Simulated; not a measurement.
# B2O3 (Cmc2_1): the gap up the ladder of methods, part 2 of 2

What gap does each level of theory give for B2O3 (Cmc2_1), and in what time?

Density functionals, hybrids and G0W0, plane waves, PAW. Known limits of the many-body steps: finite bands, screening cutoff and k mesh; no spin-orbit coupling in G0W0.

So far. Step 4 (HSE06 on the 6×6×6 mesh): Over mesh and listed points the gap is 10.643 eV, from k = (0.167, -0.167, 0.333) to k = Γ. The least direct gap found is 10.870 eV, at k = Γ. HSE06 against LDA: 10.643 − 8.388 = +2.255 eV, with the same mesh, files and cutoff, and both edges at the same k points. Step 5 (PBE0 on the 6×6×6 mesh): Over mesh and listed points the gap is 11.407 eV, from k = (0.167, -0.167, 0.333) to k = Γ. The least direct gap found is 11.632 eV, at k = Γ.

In doubt: masses and optical values from hybrid runs of this build are listed as unsure (step 7), which bears on the screening that GW takes from such a start.

**6. G0W0@LDA, 6×6×6 mesh, 409 empty bands, screening to 180 eV, PAW set soft_1 files**

G0W0 replaces the xc potential by a self-energy built once from the orbitals of the start. Levels are corrected in the window of bands that the input names, at points of the mesh.

This step: G0W0 on LDA, plane waves, PAW; PAW set soft_1.

File input.yaml:

```yaml
crystal:
  lattice:
    - [3.9086529575, -2.3092248122, 0.0]
    - [3.9086529575, 2.3092248122, 0.0]
    - [0.0, 0.0, 4.1334285]
  atoms:
    - { symbol: B, position: [0.32444873, 0.00555993, 0.43220547] }
    - { symbol: B, position: [0.67555127, 0.99444007, 0.93220547] }
    - { symbol: B, position: [0.00555993, 0.32444873, 0.93220547] }
    - { symbol: B, position: [0.99444007, 0.67555127, 0.43220547] }
    - { symbol: O, position: [0.24511893, 0.75488107, 0.49981437] }
    - { symbol: O, position: [0.75488107, 0.24511893, 0.99981437] }
    - { symbol: O, position: [0.66052302, 0.92112219, 0.58158635] }
    - { symbol: O, position: [0.33947698, 0.07887781, 0.08158635] }
    - { symbol: O, position: [0.92112219, 0.66052302, 0.08158635] }
    - { symbol: O, position: [0.07887781, 0.33947698, 0.58158635] }
kpoints:
  mp_grid: { grid: [6, 6, 6] }
hamiltonian:
  xc: lda
  pseudopotentials: { kind: paw, paw: { folder: soft_1 }, xc_functional: pbe }
scf:
  occupations: { method: fixed }
gw:
  n_empty_bands: 409
  ecut_chi: 180.0
  qp_bands: [v3, c3]
  qp_kpoints: band_edges
  screening: { model: contour_deformation }
```

On the command line:

```
$ dft run input.yaml --threads 3 --pin off --max-ram 92160MiB --backend cuda --events-out ev --progress --plain --runs-dir out --devices 1 --max-vram 13GiB
```

Numbers of over 12 decimals in the logs are rounded to 6 here.

Output:

```text
GPUs: using 1 of 1 available (devices: 1).
[...]
GPU FFT provider: cuFFT
GPU libraries: cuBLAS 13.8.2, cuFFT 12.4.0, cuSOLVER 12.3.4
Crystal: 10 atoms, lattice volume = 74.616 Å³
Basis set: ecut = 420 eV, 1459 PW (Γ)
Bands: 34, of which v1, the nominal top of the filled ones, is band 24 counted from 1 (23 counted from 0)
Symmetry: 4 space group operations
[...]
k-points: 52 of 216 (time reversal used)
[...]
1    23      5.2742   -26.9725     4.1759   -21.2903  0.8105     3.7529     3.7680  root
[...]
51    24      5.0317   -26.7264     4.3145   -20.8554  0.8089     3.4584     3.4751  root
    51    25     14.7992    -8.7629    -5.0351   -15.7171  0.8491    16.7365    16.7183  root
    51    26     14.7992    -8.7629    -5.0351   -15.7171  0.8491    16.7365    16.7183  root
    51    27     15.0182    -9.2997    -4.9850   -16.1318  0.8466    16.8824    16.8653  root
[key lines of the parts left out:]
SCF converged after 8 iterations
Free energy (F): -3940.559864 eV
Fermi energy:    5.576139 eV
```

Wall time 4.9 min (1 × NVIDIA H100 80GB HBM3 (shared by 6 runs) with 3 threads of AMD EPYC 7R13 (Zen 3), shared host); peak memory 3.1 GiB; 9 min of CPU time.

Numbers from this step:

* bands summed: 433
* RPA ε∞ on this mesh (eigenvalues): 2.867, 2.912, 3.018
* plane waves in the screening matrix: 405
* G0W0 gap over the corrected points: 11.27 eV
* k of the valence top: 0.1667, -0.1667, 0.3333
* k of the conduction bottom: 0, 0, 0
* starting gap on the mesh: 8.388 eV
* Z at the valence top: 0.8103
* Z at the conduction bottom: 0.8607
* least direct G0W0 gap over the corrected points: 11.55 eV

Over all 52 irreducible mesh points the G0W0 gap is 11.274 eV, from k = (0.167, -0.167, 0.333) to k = Γ. The LDA gap of this run on the mesh is 8.388 eV. The two states that bound the G0W0 gap lie that far apart at the start, so the correction of the gap is 11.274 − 8.388 = +2.886 eV.

**7. G0W0@HSE06, 6×6×6 mesh, 190 empty bands, screening to 108 eV, PAW set soft_1 files**

This step: G0W0 on HSE06, plane waves, PAW; PAW set soft_1.

input.yaml, as its differences from that of step 6:

```diff
@@ -19,4 +19,4 @@
 hamiltonian:
-  xc: lda
-  pseudopotentials: { kind: paw, paw: { folder: soft_1 }, xc_functional: pbe }
+  xc: hse06
+  pseudopotentials: { kind: paw, paw: { folder: soft_1 } }
 scf:
@@ -24,4 +24,4 @@
 gw:
-  n_empty_bands: 409
-  ecut_chi: 180.0
+  n_empty_bands: 190
+  ecut_chi: 108
   qp_bands: [v3, c3]
```

Output:

```text
GPUs: using 1 of 1 available (devices: 1).
[...]
GPU FFT provider: cuFFT
GPU libraries: cuBLAS 13.8.2, cuFFT 12.4.0, cuSOLVER 12.3.4
Crystal: 10 atoms, lattice volume = 74.616 Å³
Basis set: ecut = 420 eV, 1459 PW (Γ)
Bands: 34, of which v1, the nominal top of the filled ones, is band 24 counted from 1 (23 counted from 0)
Symmetry: 4 space group operations
[...]
k-points: 52 of 216 (time reversal used)
[...]
1    22      3.5831   -26.3023     3.9866   -21.7200  0.8424     2.9858     2.9874  root
     1    23      4.2428   -27.1313     4.0113   -22.6158  0.8422     3.7375     3.7386  root
[...]
51    24      3.9523   -26.8561     4.1342   -22.1580  0.8403     3.3869     3.3884  root
    51    25     16.1112    -8.3970    -4.4104   -14.1064  0.8730    17.4162    17.4102  root
    51    26     16.1112    -8.3970    -4.4104   -14.1064  0.8730    17.4162    17.4102  root
    51    27     16.2611    -8.9097    -4.3683   -14.5682  0.8715    17.5574    17.5513  root
[key lines of the parts left out:]
Free energy (F): -4036.860866 eV
Fermi energy:    4.492157 eV
```

It took 2.5 min on 1 × NVIDIA H100 80GB HBM3 (shared by 6 runs) with 3 threads; peak memory 2.7 GiB.

Numbers from this step:

```
bands summed                                    : 214
RPA ε∞ on this mesh (eigenvalues)               : 2.547, 2.584, 2.634
plane waves in the screening matrix             : 191
G0W0 gap over the corrected points              : 11.94 eV
k of the valence top                            : 0.1667, -0.1667, 0.3333
k of the conduction bottom                      : 0, 0, 0
starting gap on the mesh                        : 10.64 eV
Z at the valence top                            : 0.8413
Z at the conduction bottom                      : 0.8836
least direct G0W0 gap over the corrected points : 12.18 eV
```

Over all 52 irreducible mesh points the G0W0 gap is 11.938 eV, from k = (0.167, -0.167, 0.333) to k = Γ. The HSE06 gap of this run on the mesh is 10.643 eV. The two states that bound the G0W0 gap lie that far apart at the start, so the correction of the gap is 11.938 − 10.643 = +1.295 eV. G0W0@HSE06 against G0W0@LDA with 214 bands (a further run, in the table below): 11.938 − 11.085 = +0.853 eV, with the same mesh, files and cutoffs, and both edges at the same k points.

**8. G0W0@r2SCAN, 6×6×6 mesh, 190 empty bands, screening to 108 eV, PAW set soft_1 files**

This step: G0W0 on r2SCAN, plane waves, PAW; PAW set soft_1.

input.yaml, as its differences from that of step 7:

```diff
@@ -19,3 +19,3 @@
 hamiltonian:
-  xc: hse06
+  xc: r2scan
   pseudopotentials: { kind: paw, paw: { folder: soft_1 } }
```

Output:

```text
GPUs: using 1 of 1 available (devices: 1).
[...]
GPU FFT provider: cuFFT
GPU libraries: cuBLAS 13.8.2, cuFFT 12.4.0, cuSOLVER 12.3.4
Crystal: 10 atoms, lattice volume = 74.616 Å³
Basis set: ecut = 500 eV, 1913 PW (Γ), exchange–correlation on 144×144×128 points (64 copies of the dense FFT grid, shifted against one another)
Bands: 34, of which v1, the nominal top of the filled ones, is band 24 counted from 1 (23 counted from 0)
[...]
1    23      5.1437   -27.1006     4.2757   -21.7209  0.8296     4.0330     4.0398  root
[...]
51    24      4.8912   -26.8556     4.3979   -21.2791  0.8278     3.7046     3.7126  root
    51    25     15.8661    -8.4700    -4.5324   -14.4234  0.8637    17.2954    17.2870  root
    51    26     15.8661    -8.4700    -4.5324   -14.4234  0.8637    17.2954    17.2870  root
    51    27     15.9988    -9.0319    -4.4926   -14.9631  0.8618    17.4461    17.4374  root
[key lines of the parts left out:]
SCF converged after 8 iterations
Free energy (F): -4047.478807 eV
Fermi energy:    5.428111 eV
```

The job ended after 4 min (1 × NVIDIA H100 80GB HBM3 (shared by 6 runs) with 3 threads; peak memory 1.9 GiB; 7.6 min of CPU time).

This step gave:

```yaml
bands_summed: 214
rpa_eps_infinity_on_this_mesh_eigenvalues: 2.685, 2.723, 2.787
plane_waves_in_the_screening_matrix: 191
g0w0_gap_over_the_corrected_points: 11.52 eV
k_of_the_valence_top: 0.1667, -0.1667, 0.3333
k_of_the_conduction_bottom: 0, 0, 0
starting_gap_on_the_mesh: 9.370 eV
z_at_the_valence_top: 0.8292
z_at_the_conduction_bottom: 0.8745
least_direct_g0w0_gap_over_the_corrected_points: 11.79 eV
```

Over all 52 irreducible mesh points the G0W0 gap is 11.517 eV, from k = (0.167, -0.167, 0.333) to k = Γ. The r2SCAN gap of this run on the mesh is 9.370 eV. The two states that bound the G0W0 gap lie that far apart at the start, so the correction of the gap is 11.517 − 9.370 = +2.147 eV. G0W0@r2SCAN against G0W0@HSE06 with 214 bands: 11.517 − 11.938 = −0.421 eV. The runs also differ in plane-wave cutoff (420 eV and 500 eV), so how much of this comes from the start alone is not known.

**9. Gap and time by level**

Each gap is the least one over the points named; times are wall times on shared hosts, not benchmarks. A G0W0 time includes the run's own self-consistent start. Runs with listed points see these and the mesh alone, so an edge that moves elsewhere is missed. Rows marked * are further runs, not shown as steps, whose inputs differ from the G0W0 step on the same start in the columns given; solver thresholds can differ too.

| level | mesh | files, cutoff | bands summed, screening | points | gap (eV) | valence top | conduction bottom | least direct gap (eV) | time |
| --- | --- | --- | --- | --- | --- | --- | --- | --- | --- |
| LDA | 6×6×6 | soft_1 PAW, 420 eV | - | mesh and path | 8.388 | (0.167, -0.167, 0.333) | Γ | 8.680 | 12 s |
| r2SCAN | 6×6×6 | soft_1 PAW, 500 eV | - | mesh and listed points | 9.370 | (0.167, -0.167, 0.333) | Γ | 9.641 | 9.2 s |
| HSE06 | 6×6×6 | soft_1 PAW, 420 eV | - | mesh and listed points | 10.643 | (0.167, -0.167, 0.333) | Γ | 10.870 | 58 s |
| PBE0 | 6×6×6 | soft_1 PAW, 420 eV | - | mesh and listed points | 11.407 | (0.167, -0.167, 0.333) | Γ | 11.632 | 69 s |
| G0W0@LDA* | 6×6×6 | soft_1 PAW, 420 eV | 91, 54 eV | all 52 irreducible mesh points | 11.079 | (0.167, -0.167, 0.333) | Γ | 11.340 | 75 s |
| G0W0@LDA* | 6×6×6 | soft_1 PAW, 420 eV | 214, 108 eV | all 52 irreducible mesh points | 11.085 | (0.167, -0.167, 0.333) | Γ | 11.367 | 91 s |
| G0W0@LDA | 6×6×6 | soft_1 PAW, 420 eV | 433, 180 eV | all 52 irreducible mesh points | 11.274 | (0.167, -0.167, 0.333) | Γ | 11.555 | 4.9 min |
| G0W0@HSE06 | 6×6×6 | soft_1 PAW, 420 eV | 214, 108 eV | all 52 irreducible mesh points | 11.938 | (0.167, -0.167, 0.333) | Γ | 12.184 | 2.5 min |
| G0W0@r2SCAN | 6×6×6 | soft_1 PAW, 500 eV | 214, 108 eV | all 52 irreducible mesh points | 11.517 | (0.167, -0.167, 0.333) | Γ | 11.792 | 4 min |

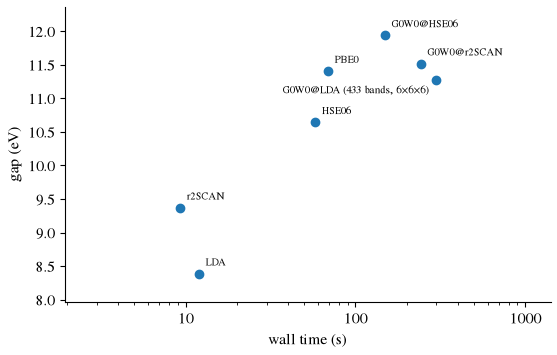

Gap against wall time for the runs shown as steps.

**10. Outcome**

```yaml
lda_over_mesh_and_path: 8.388 eV
r2scan_over_mesh_and_listed_points: 9.370 eV
hse06_over_mesh_and_listed_points: 10.643 eV
pbe0_over_mesh_and_listed_points: 11.407 eV
g0w0_lda_433_bands_6x6x6_over_all_52_irreducible_mesh_points: 11.274 eV
g0w0_hse06_over_all_52_irreducible_mesh_points: 11.938 eV
g0w0_r2scan_over_all_52_irreducible_mesh_points: 11.517 eV
known_limits: finite bands, screening cutoff and k mesh; no spin-orbit coupling in G0W0
```

**Reading.** The rows run from 8.388 eV (LDA) to 11.938 eV (G0W0@HSE06). They differ in plane-wave cutoff, bands and screening cutoff of G0W0 and the points over which the gap was sought as well as in level, so only pairs that share these are like for like. HSE06 against LDA: 10.643 − 8.388 = +2.255 eV, with the same mesh, files and cutoff, and both edges at the same k points. PBE0 against HSE06: 11.407 − 10.643 = +0.764 eV, with the same mesh, files and cutoff, and both edges at the same k points. G0W0@HSE06 against G0W0@LDA with 214 bands: 11.938 − 11.085 = +0.853 eV, with the same mesh, files and cutoffs, and both edges at the same k points. G0W0@LDA (433 bands, 6×6×6) moves the gap of its own start on the mesh by 11.274 − 8.388 = +2.886 eV, between the same two levels. Both edges that LDA shows over mesh and path lie at k points where levels were corrected. Levels at other points were not corrected, so a lower G0W0 gap elsewhere in the zone is not ruled out. G0W0@HSE06 moves the gap of its own start on the mesh by 11.938 − 10.643 = +1.295 eV, between the same two levels. Both edges that HSE06 shows over mesh and listed points lie at k points where levels were corrected. Levels at other points were not corrected, so a lower G0W0 gap elsewhere in the zone is not ruled out. G0W0@r2SCAN moves the gap of its own start on the mesh by 11.517 − 9.370 = +2.147 eV, between the same two levels. Both edges that r2SCAN shows over mesh and listed points lie at k points where levels were corrected. Levels at other points were not corrected, so a lower G0W0 gap elsewhere in the zone is not ruled out. For G0W0@LDA: from 91 bands and 54 eV to 433 bands and 180 eV the gap moves by 11.274 − 11.079 = +0.195 eV (rung by rung 11.079, 11.085, 11.274 eV); bands and screening cutoff rise together, so their parts are not told apart. A line in one over the bands through the two highest rungs gives 11.274 + (11.274 − 11.085) × 214 / (433 − 214) = 11.459 eV, and through the pair below 11.085 + (11.085 − 11.079) × 91 / (214 − 91) = 11.089 eV. The two differ by 0.370 eV, not under the 0.030 eV asked, so the law does not hold well over these rungs and the limit is not known. The other G0W0 rows are shown at one basis each (214 bands), so their distance from the limit is not known here. The G0W0 runs are scalar-relativistic. No pair of G0W0 runs that differ in the mesh alone is shown (6×6×6 is a supercell whose nearest images lie 25 Å apart), so the error from the mesh is not known here. G0W0@LDA runs of this series with other atomic data on the same mesh, not shown as steps, give 11.105 eV (hard PAW, 930 eV, 214 bands, screening to 108 eV; the table's row with the same empty bands and screening cutoff has 11.085 eV); where bands and cutoffs differ too, the part of the files is not isolated.

[Paths, hosts, dates, memory and timing lines, banners, echoed tables and standing remarks are left out of the program output.]

[Logs are printed without paths, hosts, clocks, repeated set-up lines and the standing remarks that a program may print on its own settings, such as how far it seeks lower states.]

[Runs of the session that timed out or met a known fault of the program may be left out.]

[Cells called generated may have been cut or substituted from an entry of the Crystallography Open Database or the Materials Project.]

[Hosts, paths, dates, database ids (printed as entryN), source tags and the programs' standing remarks are cut or masked in the printed files.]

[Where an RPA ε∞ is given, it is that of the G0W0 mesh and is not shown converged in it. Names of k-points follow the symmetry that the program found, which can be lower than the space group named. Band edges on a path are those of the sampled points; other points can move an edge, and change direct to indirect where valleys lie close.]

[Hybrid gaps are those of their k-mesh and are not shown converged in it.]
